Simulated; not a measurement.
# SiNi2: relaxation and properties

The task, for SiNi2: relax cell and atoms and see whether it has a gap, which orbitals make up the states near it and how charge is shared.

Computed with an electronic-structure code (DFT r2SCAN, scalar-relativistic, plane waves, PAW, unless a step's input says otherwise).

## Step 1: The structure to begin with

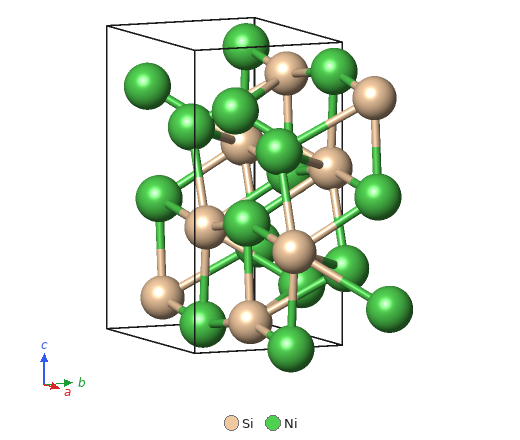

The starting structure, seen slightly off an axis (silicon light orange, nickel green). 2×1×1 cells are drawn.

Structure file:

```cif
data_structure
_symmetry_space_group_name_H-M 'Pnma'
_symmetry_Int_Tables_number 62
_cell_length_a 4.9900
_cell_length_b 3.7200
_cell_length_c 7.0300
_cell_angle_alpha 90.000
_cell_angle_beta 90.000
_cell_angle_gamma 90.000
_cell_volume 130.50
loop_
_atom_site_label
_atom_site_type_symbol
_atom_site_symmetry_multiplicity
_atom_site_Wyckoff_symbol
_atom_site_fract_x
_atom_site_fract_y
_atom_site_fract_z
_atom_site_occupancy
Si1 Si 4 c 0.28600 0.75000 0.61400 1
Ni1 Ni 4 c 0.95800 0.75000 0.20300 1
Ni2 Ni 4 c 0.82500 0.75000 0.56300 1
```

The structure comes from the Crystallography Open Database.

## Step 2: Quick check of gap, pressure and forces

input.yaml reads:

```yaml
crystal:
  lattice:
    - [4.99, 0.0, 0.0]
    - [0.0, 3.72, 0.0]
    - [0.0, 0.0, 7.03]
  atoms:
    - { symbol: Si, position: [0.286, 0.75, 0.614] }
    - { symbol: Si, position: [0.714, 0.25, 0.386] }
    - { symbol: Si, position: [0.214, 0.25, 0.114] }
    - { symbol: Si, position: [0.786, 0.75, 0.886] }
    - { symbol: Ni, position: [0.958, 0.75, 0.203], spin: 2.0 }
    - { symbol: Ni, position: [0.042, 0.25, 0.797], spin: 2.0 }
    - { symbol: Ni, position: [0.542, 0.25, 0.703], spin: 2.0 }
    - { symbol: Ni, position: [0.458, 0.75, 0.297], spin: 2.0 }
    - { symbol: Ni, position: [0.825, 0.75, 0.563], spin: 2.0 }
    - { symbol: Ni, position: [0.175, 0.25, 0.437], spin: 2.0 }
    - { symbol: Ni, position: [0.675, 0.25, 0.063], spin: 2.0 }
    - { symbol: Ni, position: [0.325, 0.75, 0.937], spin: 2.0 }
basis:
  ecutwfc: 500
kpoints:
  mp_grid: { grid: [4, 6, 4] }
hamiltonian:
  xc: r2scan
scf:
  occupations: { method: gaussian, width: 0.1 }
  lower_state_search: "off"
output:
  forces: true
  stress: true
  eigenvalues: true
  populations: true
magnetization:
  spin_polarized: true
```

On the command line:

```
$ dft run input.yaml --threads 4 --pin off --max-ram 10240MiB --backend cpu --events-out ev --progress --plain --runs-dir out
```

Standard output (excerpt; [...] marks lines left out):

```text
[...]
this state was not tested for a lower state beside it, because the mixer in use, unlike msr1, does not test its closes by its own steps (another_mixer; see scf.mixing.algorithm and scf.lower_state_search)
SCF converged after 25 iterations
Magnetization: -0.0001 μB (80.0000 up, 80.0000 down)
Absolute magnetization: 0.0001 μB (∫|ρ↑−ρ↓|, with the PAW one-centre terms)
Spin contamination: 0.0000 ħ² per cell (⟨S²⟩ above its minimum at these occupations)
[...]
Free energy (F): -49324.901151 eV
[...]
E sigma→0 (E₀):  -49324.887911 eV
Entropy (-TS):   -0.026478 eV (-2.207 meV/atom)
Fermi energy:    17.172524 eV
[...]
--- Forces (eV/Å), atoms counted from 1 ---
[...]
--- Stress (GPa, compression-positive) ---
       -4.889161       0.000000       0.000000
        0.000000      -3.438984       0.000000
        0.000000       0.000000      -3.543644
  P = ⅓ Tr σ = -3.9573 GPa (-39.573 kbar)
--- Band table (eV; the first three rows and the last of 72) ---
[...]
--- Löwdin populations: 12 sites ---
  site symbol       q [e]    m [muB]
     0     Si      4.4263    -0.0000
     1     Si      4.4263    -0.0000
     2     Si      4.4263    -0.0000
     3     Si      4.4263    -0.0000
     4     Ni     17.5621    -0.0000
     5     Ni     17.5621    -0.0000
     6     Ni     17.5621    -0.0000
     7     Ni     17.5621    -0.0000
     8     Ni     17.5641    -0.0000
     9     Ni     17.5641    -0.0000
    10     Ni     17.5641    -0.0000
    11     Ni     17.5641    -0.0000
  spilling = 0.011188 (of n_electrons = 160.000000)
```

It took 3.5 min on 4 threads of AMD EPYC (Zen 3), shared host; peak memory 1.5 GiB.

Per atom:

```
atom  Löwdin electrons
 Si1              4.43
 Si2              4.43
 Si3              4.43
 Si4              4.43
 Ni5             17.56
 Ni6             17.56
 Ni7             17.56
 Ni8             17.56
 Ni9             17.56
Ni10             17.56
Ni11             17.56
Ni12             17.56
```

The Löwdin counts miss 1.79 of the 160 electrons, which the atomic orbitals do not span, so they are no charges.

The probe gives pressure -4.0 GPa, largest force 0.35 eV/Å, gap on this mesh none (metal). The gap decides the next run's mesh: 8×10×6 points.

## Step 3: Full relaxation

input.yaml reads:

```yaml
crystal:
  lattice:
    - [4.99, 0.0, 0.0]
    - [0.0, 3.72, 0.0]
    - [0.0, 0.0, 7.03]
  atoms:
    - { symbol: Si, position: [0.286, 0.75, 0.614] }
    - { symbol: Si, position: [0.714, 0.25, 0.386] }
    - { symbol: Si, position: [0.214, 0.25, 0.114] }
    - { symbol: Si, position: [0.786, 0.75, 0.886] }
    - { symbol: Ni, position: [0.958, 0.75, 0.203] }
    - { symbol: Ni, position: [0.042, 0.25, 0.797] }
    - { symbol: Ni, position: [0.542, 0.25, 0.703] }
    - { symbol: Ni, position: [0.458, 0.75, 0.297] }
    - { symbol: Ni, position: [0.825, 0.75, 0.563] }
    - { symbol: Ni, position: [0.175, 0.25, 0.437] }
    - { symbol: Ni, position: [0.675, 0.25, 0.063] }
    - { symbol: Ni, position: [0.325, 0.75, 0.937] }
basis:
  ecutwfc: 500
kpoints:
  mp_grid: { grid: [8, 10, 6] }
hamiltonian:
  xc: r2scan
scf:
  occupations: { method: gaussian, width: 0.1 }
output:
  forces: true
  stress: true
  eigenvalues: true
  write_density: true
  write_potential: true
  elf: true
  volumetric_format: npy
relax:
  adjacent_minimum: "off"
  f_tol: 0.005
  max_steps: 80
  cell: { stress_tol: 0.05 }
```

On the command line:

```
$ dft run input.yaml --threads 4 --pin off --max-ram 10240MiB --backend cpu --events-out ev --progress --plain --runs-dir out
```

Standard output:

```text
Warning: RAYON_NUM_THREADS=4 ignored (pool sized by the plan → 4); use --threads N
Engine: dft, x86_64-unknown-linux-gnu
Pseudopotentials: kind: paw
Pseudopotential: Si, paw, valence charge 4, recommended cutoff 500 eV (meta_gga), Si.paw
Pseudopotential: Ni, paw, valence charge 18, recommended cutoff 500 eV (meta_gga), Ni.paw
Functional definition: r2SCAN
  parameter k0 = 0.174
  parameter k1 = 0.065
  parameter a1 = 4.9479
  exchange = r2scan_x(k0 = k0, k1 = k1, a1 = a1)
  correlation = r2scan_c
Crystal: 12 atoms, lattice volume = 130.496 Å³
Basis set: ecut = 500 eV, 3303 PW (Γ), exchange–correlation on 160×120×216 points (64 copies of the dense FFT grid, shifted against one another)
Bands: 96, of which v1, the nominal top of the filled ones, is band 80 counted from 1 (79 counted from 0)
Symmetry: 8 space group operations
Space group: Pnma (ITA 62), of the structure as read, at distance tolerance 5.1e-5 Å
k-points: 120 of 480
Non-local potential: Si, projectors of the file, l = 0: 2, l = 1: 2, l = 2: 2
Non-local potential: Ni, projectors of the file, l = 0: 3, l = 1: 2, l = 2: 3, l = 3: 1
PAW form: soft (Blöchl's): semilocal exchange-correlation on the pseudo side does not see the compensation charge
PAW frozen core: Si, regenerated for the run's functional (the file was generated under x = pbe(κ = 0.804, μ = 0.2195149727645171), c = pbe(β = 0.06672455060314922))
PAW frozen core: Ni, regenerated for the run's functional (the file was generated under x = pbe(κ = 0.804, μ = 0.2195149727645171), c = pbe(β = 0.06672455060314922))
PAW one-centre angular grid: Si, 302 points (default); XC on 160 Gauss nodes
PAW one-centre angular grid: Ni, 590 points (default); XC on 160 Gauss nodes
Initial density: superposition of atomic densities (neutral atoms: chi_scale 0, normalization atom), corrected by the library's trained network
Initial wavefunctions: pseudopotential atomic-orbital guess
Functional: x = r2scan, c = r2scan; τ floored in thin density (d = 2e-4 eV/Å³)
SCF iter   1: F=—  HF=-49324.481454 eV  |F-HF|=—  |Δ(HF+E_count)|=         —  Δρ=3.02e-2  dr2=9.27e-1  dr2_τ=4.06e-1  ethr=1.77e-3  ⟨swp⟩=5.1  Hψ=42184  notcnv=0  defer=48
preconditioner: auto → Kerker (q_TF=auto, 2.823 Å⁻¹)  [metal: Δε(μ)=0.001 eV  Ē_g=7.729 eV  σ=0.100 eV  W_gap=0.01  n_scr=52 (ndim 8)  ℏωp=31.8 eV  f_vac=0.000  D(μ)=5.35/eV (n_scr^D=44)]
SCF iter   2: F=—  HF=-49324.951478 eV  |F-HF|=—  |Δ(HF+E_count)|=   4.70e-1  Δρ=2.12e-2  dr2=3.64e-1  dr2_τ=6.47e-3  ethr=5.80e-4  ⟨swp⟩=3.0  Hψ=21609  notcnv=0  defer=1038
SCF iter   3: F=—  HF=-49324.922372 eV  |F-HF|=—  |Δ(HF+E_count)|=   2.91e-2  Δρ=1.85e-2  dr2=3.48e-1  dr2_τ=1.10e-3  ethr=2.28e-4  ⟨swp⟩=2.2  Hψ=16269  notcnv=0  defer=1038
SCF iter   4: F=—  HF=-49324.898179 eV  |F-HF|=—  |Δ(HF+E_count)|=   2.42e-2  Δρ=7.80e-3  dr2=6.69e-2  dr2_τ=3.29e-4  ethr=2.18e-4  ⟨swp⟩=2.0  Hψ=11741  notcnv=0  defer=1038
SCF iter   5: F=—  HF=-49324.888304 eV  |F-HF|=—  |Δ(HF+E_count)|=   9.88e-3  Δρ=1.53e-3  dr2=2.63e-3  dr2_τ=6.82e-5  ethr=4.18e-5  ⟨swp⟩=2.2  Hψ=16263  notcnv=0  defer=1038
SCF iter   6: F=—  HF=-49324.889041 eV  |F-HF|=—  |Δ(HF+E_count)|=   7.37e-4  Δρ=7.44e-4  dr2=4.69e-4  dr2_τ=7.41e-6  ethr=1.65e-6  ⟨swp⟩=2.0  Hψ=20929  notcnv=0  defer=1038
SCF iter   7: F=—  HF=-49324.889108 eV  |F-HF|=—  |Δ(HF+E_count)|=   6.72e-5  Δρ=5.33e-4  dr2=2.60e-4  dr2_τ=1.58e-6  ethr=2.93e-7  ⟨swp⟩=2.0  Hψ=16373  notcnv=0  defer=1038
SCF iter   8: F=—  HF=-49324.889096 eV  |F-HF|=—  |Δ(HF+E_count)|=   1.22e-5  Δρ=1.45e-4  dr2=1.48e-5  dr2_τ=9.39e-8  ethr=1.62e-7  ⟨swp⟩=1.8  Hψ=13748  notcnv=0  defer=1038
SCF iter   9: F=—  HF=-49324.889072 eV  |F-HF|=—  |Δ(HF+E_count)|=   2.43e-5  Δρ=4.77e-5  dr2=1.91e-6  dr2_τ=1.06e-8  ethr=9.23e-9  ⟨swp⟩=2.4  Hψ=18385  notcnv=0  defer=1038
SCF iter  10: F=—  HF=-49324.889072 eV  |F-HF|=—  |Δ(HF+E_count)|=   3.39e-8  Δρ=3.64e-5  dr2=1.33e-6  dr2_τ=4.43e-9  ethr=1.19e-9  ⟨swp⟩=2.0  Hψ=17886  notcnv=0  defer=1038
SCF iter  11: F=—  HF=-49324.889072 eV  |F-HF|=—  |Δ(HF+E_count)|=   6.35e-8  Δρ=1.86e-5  dr2=3.42e-7  dr2_τ=1.42e-9  ethr=8.31e-10  ⟨swp⟩=2.0  Hψ=13293  notcnv=0  defer=1038
SCF iter  12: F=-49324.889071 eV  HF=-49324.889072 eV  |F-HF|=3.49e-8  |Δ(HF+E_count)|=   2.50e-8  Δρ=6.21e-6  dr2=3.88e-8  dr2_τ=1.88e-10  ethr=6.25e-11  ⟨swp⟩=13.6  Hψ=89823  notcnv=0
SCF 1 converged in 12 iterations: F = -49324.889071 eV  dr2 = 3.88e-8
relax step   1: F+E_penalty+E_count = -49324.88907149 eV  Δ(F+E_penalty+E_count) = +0.000e0 eV  max|allowed force component| = 2.713e-1 eV/Å  Δτ_max = 0.0000 Å  P = -3.943 GPa  Ω = 130.496 Å³  (12 SCF iters, dr2 threshold 1.00e-7 eV, accepted)
[... 15 lines left out ...]
relax step   2: F+E_penalty+E_count = -49324.93304735 eV  Δ(F+E_penalty+E_count) = -4.398e-2 eV  max|allowed force component| = 1.659e-1 eV/Å  Δτ_max = 0.0129 Å  P = -1.806 GPa  Ω = 129.095 Å³  energy of the carried Pulay correction = +1.194e-3 eV  (8 SCF iters, dr2 threshold 1.20e-6 eV, accepted)
[... 13 lines left out ...]
relax step   3: F+E_penalty+E_count = -49324.95105302 eV  Δ(F+E_penalty+E_count) = -1.801e-2 eV  max|allowed force component| = 1.670e-2 eV/Å  Δτ_max = 0.0187 Å  P = +0.271 GPa  Ω = 127.804 Å³  energy of the carried Pulay correction = +2.305e-3 eV  (8 SCF iters, dr2 threshold 1.20e-6 eV, accepted)
[... 12 lines left out ...]
relax step   4: F+E_penalty+E_count = -49324.95162693 eV  Δ(F+E_penalty+E_count) = -5.739e-4 eV  max|allowed force component| = 6.624e-3 eV/Å  Δτ_max = 0.0053 Å  P = -0.016 GPa  Ω = 127.912 Å³  energy of the carried Pulay correction = +2.212e-3 eV  (7 SCF iters, dr2 threshold 9.67e-7 eV, accepted)
[... 12 lines left out ...]
relax step   5: F+E_penalty+E_count = -49324.95166076 eV  Δ(F+E_penalty+E_count) = -3.384e-5 eV  max|allowed force component| = 1.879e-3 eV/Å  Δτ_max = 0.0010 Å  P = -0.003 GPa  Ω = 127.899 Å³  energy of the carried Pulay correction = +2.224e-3 eV  (8 SCF iters, dr2 threshold 2.74e-9 eV, accepted)
[... 13 lines left out ...]
relax step   6: F+E_penalty+E_count = -49324.94960246 eV  Δ(F+E_penalty+E_count) = +2.058e-3 eV  max|allowed force component| = 1.804e-3 eV/Å  Δτ_max = 0.0000 Å  P = -0.022 GPa  Ω = 127.899 Å³  stress off target by 2.58e-2 GPa  SCF on the basis re-selected at this cell (its energy is not comparable with the rows above)  (8 SCF iters)
basis re-selected at this cell: Δ(F+E_penalty+E_count) = +2.058e-3 eV, ΔP = -0.020 GPa vs the last step (what re-selecting the basis moved, of the pressure what is left beyond the Pulay correction that the steps carried, after the strain that the cell walked since its last selection, with what the two solves' SCF thresholds leave and, on support functions, any second-order correction that the steps lacked; it is no measure of the basis error at this ecutwfc). The dense FFT grid was sized anew with the basis: this SCF ran on 40×27×54 points, the steps before it on 40×30×54, so part of this shift can come from that change (see relax.cell in the input reference). This SCF's stress stands 2.58e-2 GPa from its target on what of the cell is left free (relax.cell.stress_tol is 5.00e-2 GPa) and its largest allowed force component is 1.80e-3 eV/Å (relax.f_tol is 5.00e-3 eV/Å): within both
SCF converged after 8 iterations
Free energy (F): -49324.949602 eV
Harris-Foulkes:  -49324.949602 eV  (|F-HF|=7.28e-12)
Internal energy: -49324.920352 eV  (E = F + TS)
E sigma→0 (E₀):  -49324.934977 eV
Entropy (-TS):   -0.029250 eV (-2.438 meV/atom)
Fermi energy:    17.583528 eV
--- Per-component energies (eV) ---
  E_band       = -2426.764495
  E_kinetic    = 2461.930713
  E_local      = -31516.506433  (includes V_loc(G=0)·N_el)
  E_nonlocal   = 5234.385079
  E_hartree    = 13503.180612
  E_xc         = -849.966794
  E_vxc        = -1158.146923  (∫ρ·V_xc dr)
  E_paw        = -15252.531425  (= ΣΔE_a)
  E_vpaw       = -4534.855681  (= ΣTr[D̂ρ^β])
  E_aug_tail   = 0.001914  (compensation charges beyond the density's cutoff)
  E_vtau       = 80.065944  (kinetic-family band-sum trace: ∫τ·v_τ [+ j·A + Jᵃ·Aᵃ] dr)
  E_ewald      = -22902.707738
  E_core_change = -2.706281  (= ΣΔE_core)
  E_smearing   = -0.029250  (= −TS)
  E_closure    = -0.000000  (closes the sum)
  Σ components = -49324.949602   (vs F -49324.949602, Δ=0.00e0)
--- Forces (eV/Å), atoms counted from 1 ---
  atom   1  Si     0.00061148    -0.00000000    -0.00088826
  atom   2  Si    -0.00061148     0.00000000     0.00088826
  atom   3  Si    -0.00061148     0.00000000    -0.00088826
  atom   4  Si     0.00061148     0.00000000     0.00088826
  atom   5  Ni     0.00052890     0.00000000    -0.00180406
  atom   6  Ni    -0.00052890    -0.00000000     0.00180406
  atom   7  Ni    -0.00052890     0.00000000    -0.00180406
  atom   8  Ni     0.00052890     0.00000000     0.00180406
  atom   9  Ni     0.00081145     0.00000000     0.00024620
  atom  10  Ni    -0.00081145    -0.00000000    -0.00024620
  atom  11  Ni    -0.00081145    -0.00000000     0.00024620
  atom  12  Ni     0.00081145     0.00000000    -0.00024620
  max |Σ_I F_I| component: 2.26e-17 eV/Å
--- Stress (GPa, compression-positive) ---
       -0.025831      -0.000000      -0.000000
       -0.000000      -0.025603       0.000000
       -0.000000       0.000000      -0.015086
  P = ⅓ Tr σ = -0.0222 GPa (-0.222 kbar)
--- Band table (eV; the first three rows and the last of 120) ---
  k-point 0: bands = ["-89.7012", "-89.7006", "-89.6952", "-89.6952", "-89.5306", "-89.5301", "-89.5222", "-89.5221", "-48.6964", "-48.6931", "-48.6915", "-48.6864", "-48.6582", "-48.6460", "-48.6270", "-48.6172", "-48.6059", "-48.6030", "-48.5744", "-48.5716", "-48.5357", "-48.5344", "-48.5340", "-48.5328", "-48.4807", "-48.4758", "-48.4384", "-48.4372", "-48.4127", "-48.4046", "-48.3622", "-48.3618", "4.0557", "6.8208", "6.8824", "8.9385", "10.4267", "10.9987", "11.7069", "12.0800", "12.4413", "12.6542", "12.7875", "12.8882", "13.1099", "13.1950", "13.3523", "13.4652", "13.8390", "13.9225", "14.0408", "14.1188", "14.1754", "14.2343", "14.6626", "14.7687", "14.8376", "14.9903", "15.1128", "15.2102", "15.2529", "15.2803", "15.4653", "15.5379", "15.5523", "15.5940", "15.5986", "15.7644", "15.8160", "15.8752", "15.8989", "16.1012", "16.1300", "16.2394", "16.3154", "16.4208", "16.5796", "16.6128", "16.9332", "17.3755", "18.4041", "18.5129", "19.5550", "20.0059", "20.1821", "20.6488", "21.4358", "21.4624", "22.1677", "22.5424", "23.1566", "23.4615", "24.0642", "24.3005", "24.6932", "25.7262"]
[... 3 lines left out ...]
--- Relaxed structure (5 steps of the walk, 5 accepted, 1 SCFs on fresh bases) ---
  F+E_penalty+E_count = -49324.94960246 eV   max|allowed force component| = 1.804e-3 eV/Å   (the final SCF, on the basis selected at the relaxed cell)
  cell:  # Å, volume = 127.8985 Å³
    - [4.939605375472764, 0.0, 0.0]
    - [0.0, 3.6950969496676103, 0.0]
    - [0.0, 0.0, 7.007246987455587]
  atoms:
    - { symbol: Si, position: [0.2895154918593291, 0.75, 0.6144370486797718] }
    - { symbol: Si, position: [0.7104845081406709, 0.24999999999999997, 0.38556295132022816] }
    - { symbol: Si, position: [0.21048450814067082, 0.24999999999999997, 0.11443704867977188] }
    - { symbol: Si, position: [0.7895154918593291, 0.75, 0.8855629513202282] }
    - { symbol: Ni, position: [0.9578826581774116, 0.75, 0.2055549060063447] }
    - { symbol: Ni, position: [0.042117341822588465, 0.24999999999999997, 0.7944450939936554] }
    - { symbol: Ni, position: [0.5421173418225884, 0.24999999999999997, 0.7055549060063447] }
    - { symbol: Ni, position: [0.4578826581774116, 0.75, 0.29444509399365526] }
    - { symbol: Ni, position: [0.8295966256634447, 0.75, 0.5600522281195044] }
    - { symbol: Ni, position: [0.17040337433655525, 0.24999999999999997, 0.4399477718804956] }
    - { symbol: Ni, position: [0.6704033743365553, 0.24999999999999997, 0.060052228119504364] }
    - { symbol: Ni, position: [0.3295966256634448, 0.75, 0.9399477718804958] }
```

It took 12 min on 4 threads of AMD EPYC (Zen 3), shared host; peak memory 1.8 GiB.

Step by step:

```
step  E - E(step 1) (eV/cell)  largest force component (eV/Å)  pressure (GPa)  volume (Å³)
   1                   0.0000                          0.2713           -3.94       130.50
   2                  -0.0440                          0.1659           -1.81       129.10
   3                  -0.0620                          0.0167            0.27       127.80
   4                  -0.0626                          0.0066           -0.02       127.91
   5                  -0.0626                          0.0019            0.00       127.90
   6                  -0.0605                          0.0018           -0.02       127.90
```

Step 1 is the start. Step 6 repeats the geometry before it on a plane-wave basis chosen anew for that cell, so its energy need not be comparable with the rows above.

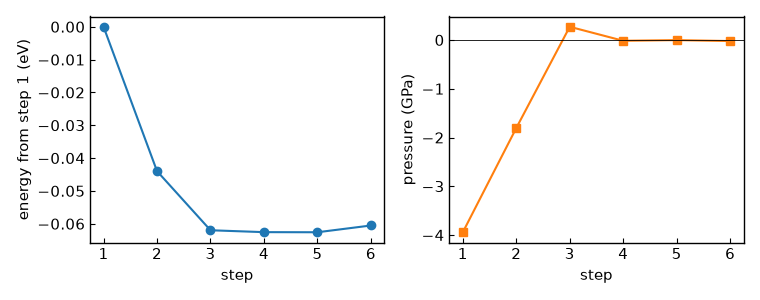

Energy and pressure along the relaxation.

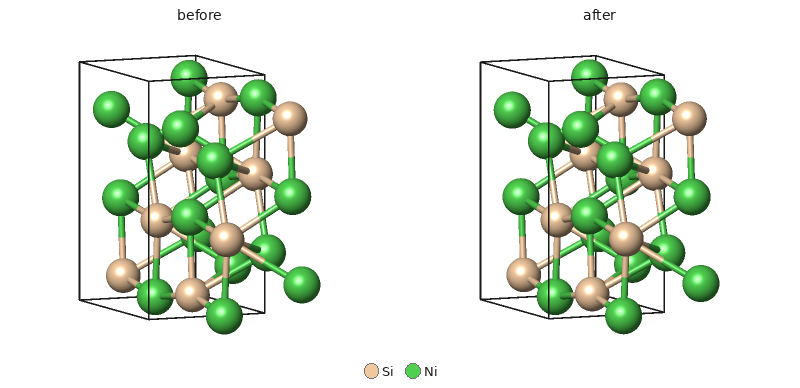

Before and after, at one scale. The change is too small to see at this scale.

|  | before | after | change |
| --- | --- | --- | --- |
| a (Å) | 4.990 | 4.940 | -1.0 % |
| b (Å) | 3.720 | 3.695 | -0.7 % |
| c (Å) | 7.030 | 7.007 | -0.3 % |
| volume (Å³/atom) | 10.87 | 10.66 | -2.0 % |
| shortest distance (Å) | 2.279 | 2.290 | +0.5 % |
| space group (0.01 Å) | Pnma | Pnma | same |

Forces and stress were held to the start's 8 operations: a distortion of lower symmetry was not tested.

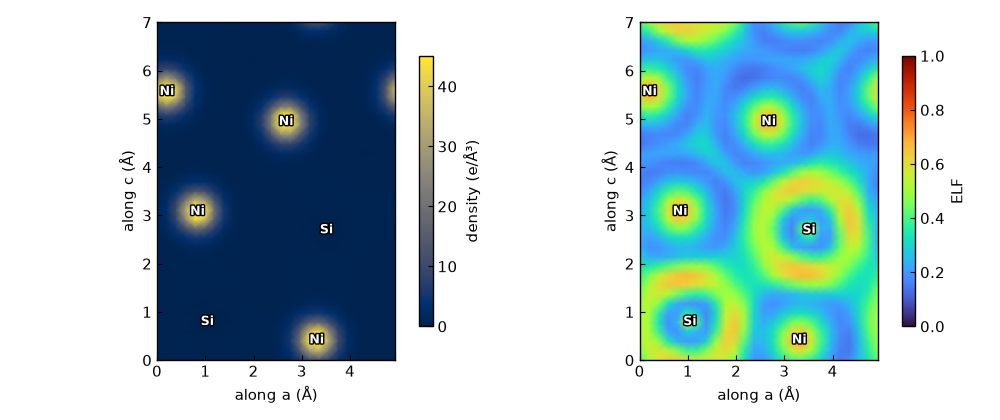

Density (left) and ELF (right) in a lattice plane of the grid's cell (edges 4.94 and 7.01 Å, at 0.250 of the third edge), which holds Si and Ni. Only atoms in the plane are labelled; the density scale stops at 45.12 e/Å³. Both are smooth fields of the valence electrons: close to the nuclei they are not physical.

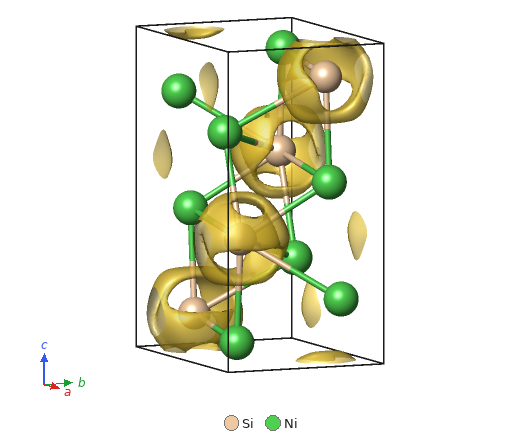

Surface of ELF = 0.61, drawn in one cell.

Outside the cores ELF peaks at 0.67 beside Si, off the lines to its neighbours, 0.9 Å from Si; 0.67 on the Si–Ni line, 1.0 Å from Si.

(Part 1 of 3 ends here.)
